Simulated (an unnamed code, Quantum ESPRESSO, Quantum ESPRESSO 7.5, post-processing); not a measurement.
**Charging V(100), 5 layers**

Wanted: the capacitance of V(100), 5 layers by the effective screening medium.

Main program and level: Quantum ESPRESSO 7.5; plane-wave DFT, PBE, GBRV ultrasoft pseudopotentials (geometry by the unnamed code with PAW datasets; geometry under PBE).

The experiments to compare with:

For V (polycrystalline sample, no single face), “Anisotropic work function of elemental crystals” (2019, arxiv:1902.07811) quotes earlier work: work function, loosely compared (polycrystalline sample, no single face) 4.3 eV.

This is a report of a sequence of runs, with most program output left out.

**1. The starting structure**

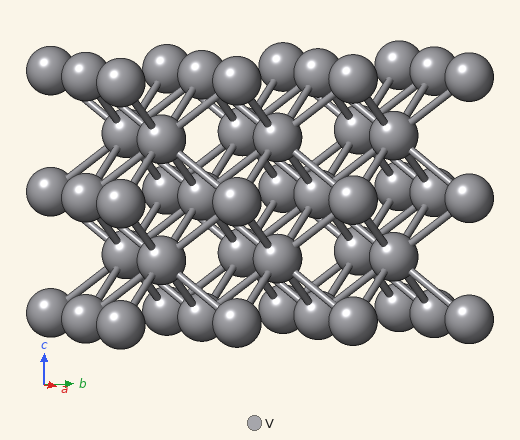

The cell as given, from the side, with the c axis up (vanadium grey). 2×3×1 cells are drawn. Some periodic images of atoms are drawn too.

The cell holds 5 atoms: 5 V. Its edges and angles: a = 3.020 Å, b = 3.020 Å, c = 21.040 Å, α = 90.0°, β = 90.0°, γ = 90.0°. It derives from V. Vacuum lies along c.

This run has no spin polarisation, although V can carry a moment. A spin-polarised state was not tried and may lie lower.

**2. Geometry from the unnamed code**

The geometry comes first, from a plane-wave PAW code, so that the later runs on this slab share one structure.

File input.yaml:

```yaml
crystal:
  lattice:
    - [3.02, 0.0, 0.0]
    - [0.0, 3.02, 0.0]
    - [0.0, 0.0, 21.04]
  atoms:
    - { symbol: V, position: [0.0, 0.0, 0.3564638783] }
    - { symbol: V, position: [0.5, 0.5, 0.4282319392] }
    - { symbol: V, position: [0.0, 0.0, 0.5] }
    - { symbol: V, position: [0.5, 0.5, 0.5717680608] }
    - { symbol: V, position: [0.0, 0.0, 0.6435361217] }
kpoints:
  mp_grid: { grid: [8, 8, 1] }
hamiltonian:
  xc: pbe
scf:
  occupations: { method: fermi_dirac, width: 0.1 }
  convergence: { dr2_threshold: 1.0e-08 }
efield:
  axis: 3
  dipole_correction: true
  ramp_position: 0.97
  ramp_width: 0.04
relax:
  f_tol: 0.01
  constraints: [{ sites: [0, 1, 2] }]
output:
  write_potential: true
  write_density: true
  volumetric_format: npy
```

On the command line:

```sh
dft run input.yaml --threads 4 --pin off --max-ram 8192MiB --backend cpu --events-out ev --progress --plain --runs-dir out
```

Wall time 9.2 s (4 threads of Arm Neoverse V2, shared host); peak memory 0.5 GiB.

The steps of the relaxation:

| step | energy less that of the first step (eV) | largest force component (eV/Å) |
| --- | --- | --- |
| 1 | 0.0000 | 1.1911 |
| 2 | -0.1455 | 0.3356 |
| 3 | -0.1547 | 0.0648 |
| 4 | -0.1549 | 0.0042 |

Forces are held to the 8 operations that the run works with; a distortion that breaks them can't arise in this run.

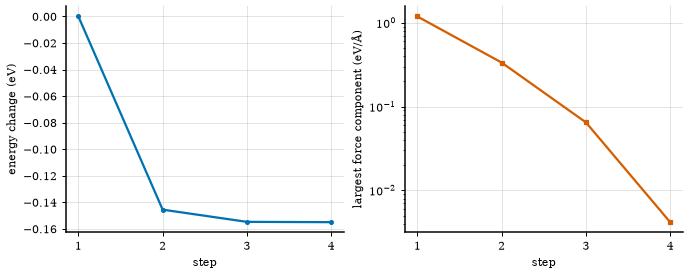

Energy and largest force along the relaxation.

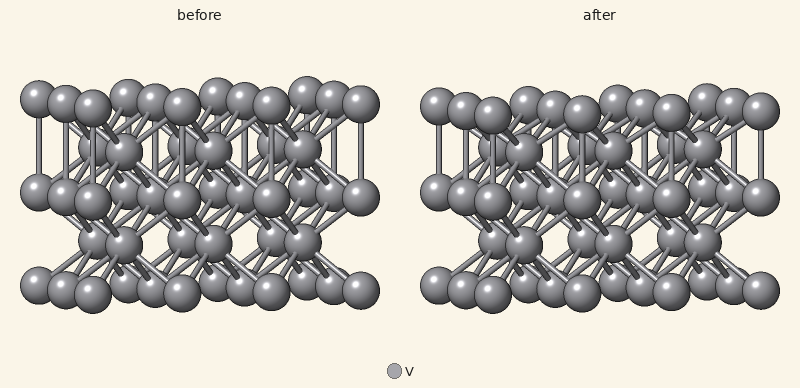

Before and after, at one scale.

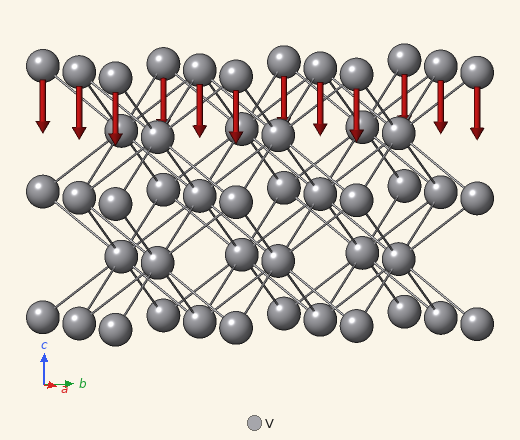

Displacements in the relaxation, exaggerated; the longest in the cell stands for 0.23 Å. 2×3×1 cells are drawn. Some periodic images of atoms are drawn too.

The atoms that moved most (Å):

| atom | dx | dy | dz | length |
| --- | --- | --- | --- | --- |
| V5 | 0.000 | 0.000 | -0.233 | 0.233 |

The relaxation lowers the energy by 31 meV an atom. Held were the atoms numbered 1, 2 and 3; the forces quoted are those on the free ones.

Read from the output:

| Property | Result |
| --- | --- |
| free energy | -14559.2729 eV |
| energy at zero smearing | -14559.1543 eV |
| smearing term TS | 0.2371 eV |
| Fermi energy | 3.590 eV |
| symmetry operations | 8 |
| work function of the upper face | 3.709 eV |
| work function of the lower face | 3.844 eV |
| dipole along the normal | 0.006789 e·Å |

**3. Self-consistent run: charge -0.0274 e**

ESM with bc3 puts vacuum below and a metal electrode at the cell's upper end, z = c/2, which holds the counter charge and sets the zero of potential. tot_charge counts missing electrons, so a negative value adds electrons. The energies and forces that the log prints for charged cells are not used here.

Level of this step: plane-wave DFT, PBE, GBRV ultrasoft pseudopotentials (Quantum ESPRESSO 7.5).

File q0.in:

```
&control
  prefix = 'q0'
  outdir = './out'
  pseudo_dir = './pseudo'
  calculation = 'scf'
  tprnfor = .true.
/
&system
  ibrav = 0
  nat = 5
  ntyp = 1
  ecutwfc = 40
  ecutrho = 200
  occupations = 'smearing'
  smearing = 'mv'
  degauss = 0.02
  assume_isolated = 'esm'
  esm_bc = 'bc3'
  tot_charge = -0.0274
/
&electrons
  conv_thr = 1e-08
  mixing_beta = 0.4
  electron_maxstep = 120
  mixing_mode = 'local-TF'
/
ATOMIC_SPECIES
  V   50.9415  v_pbe_v1.4.uspp.F.UPF
CELL_PARAMETERS angstrom
  3.02000000000000 0.00000000000000 0.00000000000000
  0.00000000000000 3.02000000000000 0.00000000000000
  0.00000000000000 0.00000000000000 21.04000000000000
ATOMIC_POSITIONS crystal
  V   0.000000000000 0.000000000000 -0.019179151804
  V   0.500000000000 0.500000000000 0.052588909096
  V   0.000000000000 0.000000000000 0.124356969896
  V   0.500000000000 0.500000000000 0.196161573376
  V   -0.000000000000 -0.000000000000 0.256821737355
K_POINTS automatic
  8 8 1 0 0 0
```

On the command line:

```sh
OMP_NUM_THREADS=1 mpirun -n 4 pw.x -nk 4 -in q0.in > q0.out
```

Numbers from this step:

* Fermi energy: -2.148 eV
* slope of the potential below: -0.003548 eV/Å
* vacuum line at the lower end of the cell, over the Fermi level: 3.859 eV
* slope of the potential above: -0.5327 eV/Å
* vacuum line at the upper end of the cell, over the Fermi level: 2.151 eV

The potential energy, planar mean oscillates, so the rows of the table below give means over windows of 1.52 Å about each position, cut where the curve ends. Its maxima inside the range that stand out by 2 % of the span (Å: eV): 0.3: -5.91, 1.9: -5.94, 3.4: -5.92, 4.8: -9.97, 7.8: 3.34. Its minima: -0.3: -14.2, 1.1: -13.9, 2.6: -14.1, 4.2: -14.3, 5.4: -14.6.

Electrostatic potential energy of an electron; zero at the Fermi level. The potential energy, planar mean by z; means over each step:

| z (Å) | potential energy, planar mean (eV) |
| --- | --- |
| -9.76 | 3.86 |
| -8.24 | 3.85 |
| -6.72 | 3.85 |
| -5.20 | 3.84 |
| -3.68 | 3.79 |
| -2.16 | 2.70 |
| -0.64 | -8.79 |
| 0.88 | -9.99 |
| 2.40 | -10.1 |
| 3.92 | -10.5 |
| 5.44 | -10.4 |
| 6.96 | 2.11 |
| 8.48 | 3.15 |
| 10.00 | 2.52 |

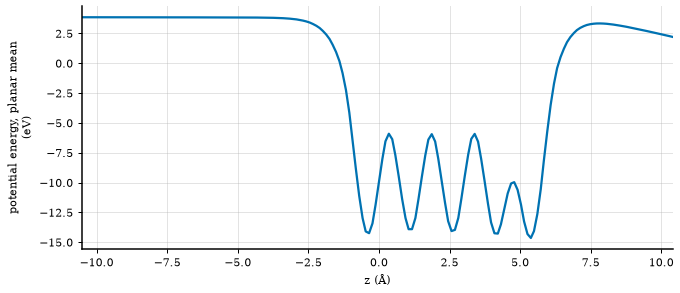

Potential energy, planar mean, plotted against z.

The run needed 90 iterations to bring the estimated error under 1e-08 Ry.

Inside the slab this potential holds the local part of the pseudopotentials, which can be repulsive at the nuclei; only its value in the vacuum has a meaning of its own.

Gauss's law asks for a slope of 180.95 q/A = -0.544 eV/Å in the gap; the run gives -0.533.

**4. SCF with pw.x: charge -0.0137 e**

The charge is stepped; where the run before has converged, its density is the start.

q1.in is the input of step 3 with these lines changed:

```diff
@@ -1,3 +1,3 @@
 &control
-  prefix = 'q0'
+  prefix = 'q1'
   outdir = './out'
@@ -18,3 +18,3 @@
   esm_bc = 'bc3'
-  tot_charge = -0.0274
+  tot_charge = -0.0137
 /
@@ -25,2 +25,3 @@
   mixing_mode = 'local-TF'
+  startingpot = 'file'
 /
```

On the command line:

```sh
cp -r out/q0.save out/q1.save
OMP_NUM_THREADS=1 mpirun -n 4 pw.x -nk 4 -in q1.in > q1.out
```

Read from the output:

| Property | Result |
| --- | --- |
| Fermi energy | -2.894 eV |
| vacuum line at the lower end of the cell, over the Fermi level | 3.844 eV |
| slope of the potential above | -0.2651 eV/Å |
| vacuum line at the upper end of the cell, over the Fermi level | 2.896 eV |

The electrode's potential over the Fermi level goes from 2.151 to 2.896 eV, the far face's from 3.859 to 3.844 eV.

**5. SCF with pw.x**

q2.in is the input of step 4 with these lines changed:

```diff
@@ -1,3 +1,3 @@
 &control
-  prefix = 'q1'
+  prefix = 'q2'
   outdir = './out'
@@ -18,3 +18,3 @@
   esm_bc = 'bc3'
-  tot_charge = -0.0137
+  tot_charge = 0.0
 /
```

On the command line:

```sh
cp -r out/q1.save out/q2.save
OMP_NUM_THREADS=1 mpirun -n 4 pw.x -nk 4 -in q2.in > q2.out
```

This step gave:

```
Fermi energy                                                   : -3.686 eV
vacuum line at the lower end of the cell, over the Fermi level : 3.837 eV
slope of the potential above                                   : 0.003916 eV/Å
vacuum line at the upper end of the cell, over the Fermi level : 3.687 eV
```

The run needed 47 iterations to bring the estimated error under 1e-08 Ry.

The electrode's potential over the Fermi level goes from 2.896 to 3.687 eV, the far face's from 3.844 to 3.837 eV.

**6. Self-consistent run: charge 0.0137 e**

q3.in is the input of step 5 with these lines changed:

```diff
@@ -1,3 +1,3 @@
 &control
-  prefix = 'q2'
+  prefix = 'q3'
   outdir = './out'
@@ -18,3 +18,3 @@
   esm_bc = 'bc3'
-  tot_charge = 0.0
+  tot_charge = 0.0137
 /
```

On the command line:

```sh
cp -r out/q2.save out/q3.save
OMP_NUM_THREADS=1 mpirun -n 4 pw.x -nk 4 -in q3.in > q3.out
```

This step gave:

| Item | Value |
| --- | --- |
| Fermi energy | -4.518 eV |
| vacuum line at the lower end of the cell, over the Fermi level | 3.835 eV |
| slope of the potential above | 0.2739 eV/Å |
| vacuum line at the upper end of the cell, over the Fermi level | 4.518 eV |

The electrode's potential over the Fermi level goes from 3.687 to 4.518 eV, the far face's from 3.837 to 3.835 eV.

**7. SCF with pw.x: charge 0.0274 e**

q4.in is the input of step 6 with these lines changed:

```diff
@@ -1,3 +1,3 @@
 &control
-  prefix = 'q3'
+  prefix = 'q4'
   outdir = './out'
@@ -18,3 +18,3 @@
   esm_bc = 'bc3'
-  tot_charge = 0.0137
+  tot_charge = 0.0274
 /
```

On the command line:

```sh
cp -r out/q3.save out/q4.save
OMP_NUM_THREADS=1 mpirun -n 4 pw.x -nk 4 -in q4.in > q4.out
```

Read from the output:

| Quantity | Value |
| --- | --- |
| Fermi energy | -5.386 eV |
| slope of the potential above | 0.5445 eV/Å |
| vacuum line at the upper end of the cell, over the Fermi level | 5.386 eV |

The electrode's potential over the Fermi level goes from 4.518 to 5.386 eV, the far face's from 3.835 to 3.835 eV.

**8. SCF with pw.x: charge 0.0547 e**

q5.in is the input of step 7 with these lines changed:

```diff
@@ -1,3 +1,3 @@
 &control
-  prefix = 'q4'
+  prefix = 'q5'
   outdir = './out'
@@ -18,3 +18,3 @@
   esm_bc = 'bc3'
-  tot_charge = 0.0274
+  tot_charge = 0.0547
 /
```

On the command line:

```sh
cp -r out/q4.save out/q5.save
OMP_NUM_THREADS=1 mpirun -n 4 pw.x -nk 4 -in q5.in > q5.out
```

Numbers from this step:

| Quantity | Value |
| --- | --- |
| Fermi energy | -7.206 eV |
| vacuum line at the lower end of the cell, over the Fermi level | 3.833 eV |
| slope of the potential above | 1.085 eV/Å |
| vacuum line at the upper end of the cell, over the Fermi level | 7.205 eV |

The electrode's potential over the Fermi level goes from 5.386 to 7.205 eV, the far face's from 3.835 to 3.833 eV.

Gauss's law asks for a slope of 180.95 q/A = 1.085 eV/Å in the gap; the run gives 1.085.

Each curve counts from the Fermi level of its own run.

The potential energy (potential at -0.0274 e) oscillates, so the rows of the table below give means over windows of 1.52 Å about each position, cut where the curve ends. Its maxima inside the range that stand out by 2 % of the span (Å: eV): 0.3: -5.91, 1.9: -5.94, 3.4: -5.92, 4.8: -9.97, 7.8: 3.34. Its minima: -0.3: -14.2, 1.1: -13.9, 2.6: -14.1, 4.2: -14.3, 5.4: -14.6.

The runs together. The potential energy by z; means over each step:

| z (Å) | potential at -0.0274 e (eV) | potential at -0.0137 e (eV) | potential at 0 e (eV) | potential at 0.0137 e (eV) | potential at 0.0274 e (eV) | potential at 0.0547 e (eV) |
| --- | --- | --- | --- | --- | --- | --- |
| -9.76 | 3.86 | 3.84 | 3.84 | 3.84 | 3.83 | 3.83 |
| -8.24 | 3.85 | 3.84 | 3.84 | 3.83 | 3.83 | 3.83 |
| -6.72 | 3.85 | 3.84 | 3.83 | 3.83 | 3.83 | 3.83 |
| -5.20 | 3.84 | 3.83 | 3.83 | 3.83 | 3.83 | 3.83 |
| -3.68 | 3.79 | 3.78 | 3.78 | 3.78 | 3.78 | 3.79 |
| -2.16 | 2.70 | 2.69 | 2.69 | 2.69 | 2.69 | 2.69 |
| -0.64 | -8.79 | -8.79 | -8.79 | -8.79 | -8.79 | -8.79 |
| 0.88 | -9.99 | -9.99 | -9.99 | -9.99 | -9.99 | -9.99 |
| 2.40 | -10.1 | -10.1 | -10.1 | -10.1 | -10.1 | -10.1 |
| 3.92 | -10.5 | -10.5 | -10.5 | -10.5 | -10.4 | -10.4 |
| 5.44 | -10.4 | -10.4 | -10.4 | -10.4 | -10.4 | -10.4 |
| 6.96 | 2.11 | 2.10 | 2.10 | 2.11 | 2.14 | 2.23 |
| 8.48 | 3.15 | 3.37 | 3.63 | 3.92 | 4.24 | 4.97 |
| 10.00 | 2.52 | 3.08 | 3.68 | 4.33 | 5.00 | 6.45 |

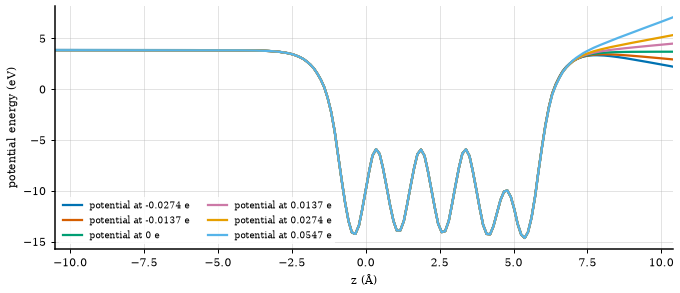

Potential energy against z.

**9. Potential against charge, and the capacitance**

Numbers from this step:

```
mean capacitance (straight-line fit) : 2.845 μF/cm²
effective gap ε₀/C                   : 3.112 Å
```

Electrode's potential less the Fermi level against charge of the slab:

| charge of the slab (1e13 e/cm²) | electrode's potential less the Fermi level (eV) |
| --- | --- |
| -3.00 | 2.15 |
| -1.50 | 2.90 |
| 0.00 | 3.69 |
| 1.50 | 4.52 |
| 3.00 | 5.39 |
| 6.00 | 7.21 |

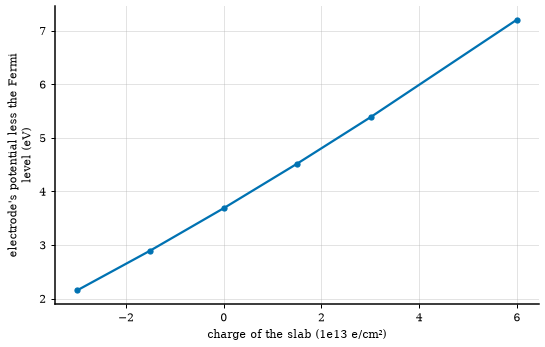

Electrode's potential less the Fermi level, plotted against charge of the slab.

The differential capacitance by charge of the slab:

| charge of the slab (1e13 e/cm²) | differential capacitance (μF/cm²) |
| --- | --- |
| -2.25 | 3.23 |
| -0.75 | 3.04 |
| 0.75 | 2.90 |
| 2.25 | 2.77 |
| 4.50 | 2.64 |

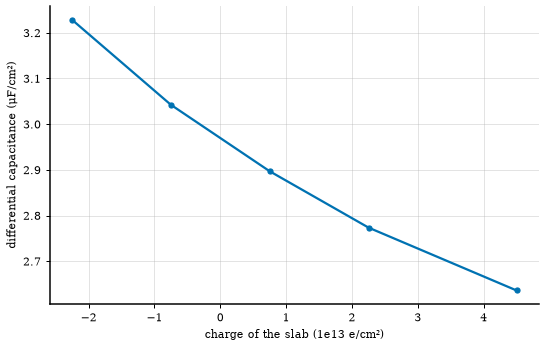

Differential capacitance against charge of the slab.

**10. Ground state: constant Fermi level -4.0 eV**

GC-SCF turns the question round: the Fermi level is set (gcscf_mu, against the electrode) and the charge is found.

mu0.in is the input of step 8 with these lines changed:

```diff
@@ -1,3 +1,3 @@
 &control
-  prefix = 'q5'
+  prefix = 'mu0'
   outdir = './out'
@@ -18,10 +18,14 @@
   esm_bc = 'bc3'
-  tot_charge = 0.0547
+  lgcscf = .true.
+  gcscf_mu = -4.0
+  gcscf_conv_thr = 0.001
 /
 &electrons
-  conv_thr = 1e-08
-  mixing_beta = 0.4
-  electron_maxstep = 120
-  mixing_mode = 'local-TF'
-  startingpot = 'file'
+  conv_thr = 1e-09
+  mixing_beta = 0.2
+  electron_maxstep = 160
+  mixing_mode = 'TF'
+  diagonalization = 'rmm-davidson'
+  diago_rmm_conv = .false.
+  diago_full_acc = .true.
 /
```

On the command line:

```sh
OMP_NUM_THREADS=1 mpirun -n 4 pw.x -nk 4 -in mu0.in > mu0.out
```

Read from the output:

```
Fermi energy                                                   : -4.000 eV
charge found by GC-SCF                                         : 0.005264 e
vacuum line at the lower end of the cell, over the Fermi level : 3.836 eV
slope of the potential above                                   : 0.1076 eV/Å
vacuum line at the upper end of the cell, over the Fermi level : 4.001 eV
```

The potential energy, planar mean oscillates, so the rows of the table below give means over windows of 1.52 Å about each position, cut where the curve ends. Its maxima inside the range that stand out by 2 % of the span (Å: eV): 0.3: -5.91, 1.9: -5.94, 3.4: -5.92, 4.8: -9.97. Its minima: -0.3: -14.2, 1.1: -13.9, 2.6: -14.1, 4.2: -14.3, 5.4: -14.6.

Electrostatic potential energy of an electron; zero at the Fermi level. Table of potential energy, planar mean by z; means over each step:

| z (Å) | potential energy, planar mean (eV) |
| --- | --- |
| -9.76 | 3.84 |
| -8.24 | 3.83 |
| -6.72 | 3.83 |
| -5.20 | 3.83 |
| -3.68 | 3.78 |
| -2.16 | 2.69 |
| -0.64 | -8.79 |
| 0.88 | -9.99 |
| 2.40 | -10.1 |
| 3.92 | -10.5 |
| 5.44 | -10.4 |
| 6.96 | 2.10 |
| 8.48 | 3.73 |
| 10.00 | 3.93 |

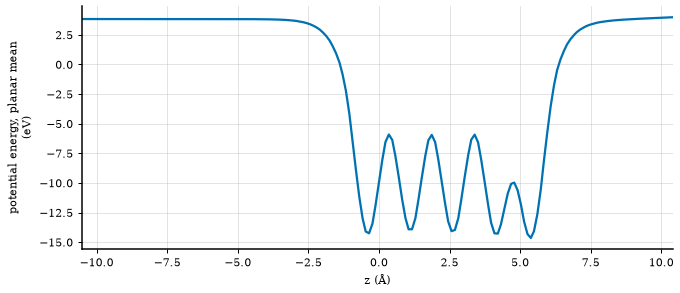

Potential energy, planar mean against z.

Gauss's law asks for a slope of 180.95 q/A = 0.104 eV/Å in the gap; the run gives 0.108.

**11. Self-consistent run: constant Fermi level -4.5 eV**

mu1.in is the input of step 10 with these lines changed:

```diff
@@ -1,3 +1,3 @@
 &control
-  prefix = 'mu0'
+  prefix = 'mu1'
   outdir = './out'
@@ -19,3 +19,3 @@
   lgcscf = .true.
-  gcscf_mu = -4.0
+  gcscf_mu = -4.5
   gcscf_conv_thr = 0.001
```

On the command line:

```sh
OMP_NUM_THREADS=1 mpirun -n 4 pw.x -nk 4 -in mu1.in > mu1.out
```

This step gave:

| Item | Value |
| --- | --- |
| Fermi energy | -4.500 eV |
| charge found by GC-SCF | 0.01342 e |
| slope of the potential above | 0.2684 eV/Å |
| vacuum line at the upper end of the cell, over the Fermi level | 4.500 eV |

Gauss's law asks for a slope of 180.95 q/A = 0.266 eV/Å in the gap; the run gives 0.268.

**12. Self-consistent run: between two electrodes with a field of -0.004 Ry/bohr**

bc2 puts electrodes at both ends of the cell; esm_efield times the cell length sets the bias between them, and the slab stays neutral.

File bc2.in:

```
&control
  prefix = 'bc2'
  outdir = './out'
  pseudo_dir = './pseudo'
  calculation = 'scf'
  tprnfor = .true.
/
&system
  ibrav = 0
  nat = 5
  ntyp = 1
  ecutwfc = 40
  ecutrho = 200
  occupations = 'smearing'
  smearing = 'mv'
  degauss = 0.02
  assume_isolated = 'esm'
  esm_bc = 'bc2'
  esm_efield = -0.004
/
&electrons
  conv_thr = 1e-07
  mixing_beta = 0.4
  electron_maxstep = 120
  mixing_mode = 'local-TF'
/
ATOMIC_SPECIES
  V   50.9415  v_pbe_v1.4.uspp.F.UPF
CELL_PARAMETERS angstrom
  3.02000000000000 0.00000000000000 0.00000000000000
  0.00000000000000 3.02000000000000 0.00000000000000
  0.00000000000000 0.00000000000000 21.04000000000000
ATOMIC_POSITIONS crystal
  V   0.000000000000 0.000000000000 -0.138000444580
  V   0.500000000000 0.500000000000 -0.066232383680
  V   0.000000000000 0.000000000000 0.005535677120
  V   0.500000000000 0.500000000000 0.077340280600
  V   -0.000000000000 -0.000000000000 0.138000444580
K_POINTS automatic
  8 8 1 0 0 0
```

On the command line:

```sh
OMP_NUM_THREADS=1 mpirun -n 4 pw.x -nk 4 -in bc2.in > bc2.out
```

This step gave:

| Quantity | Value |
| --- | --- |
| Fermi energy | -4.868 eV |
| slope of the potential below | 0.2120 eV/Å |
| vacuum line at the lower end of the cell, over the Fermi level | 2.705 eV |
| slope of the potential above | 0.2136 eV/Å |
| vacuum line at the upper end of the cell, over the Fermi level | 4.869 eV |

(Part 1 of 2 ends here.)

[Logs are printed without paths, hosts, clocks, repeated set-up lines and the standing remarks that a program may print on its own settings, such as how far it seeks lower states.]

[Hosts, paths, dates, database ids (printed as entryN), source tags and the programs' standing remarks are cut or masked in the printed files.]

[Maps of the electrostatic potential energy from the unnamed code leave out the sawtooth potential of an applied field or a dipole correction, so their vacuum need not be flat; planar profiles and work functions include it.]
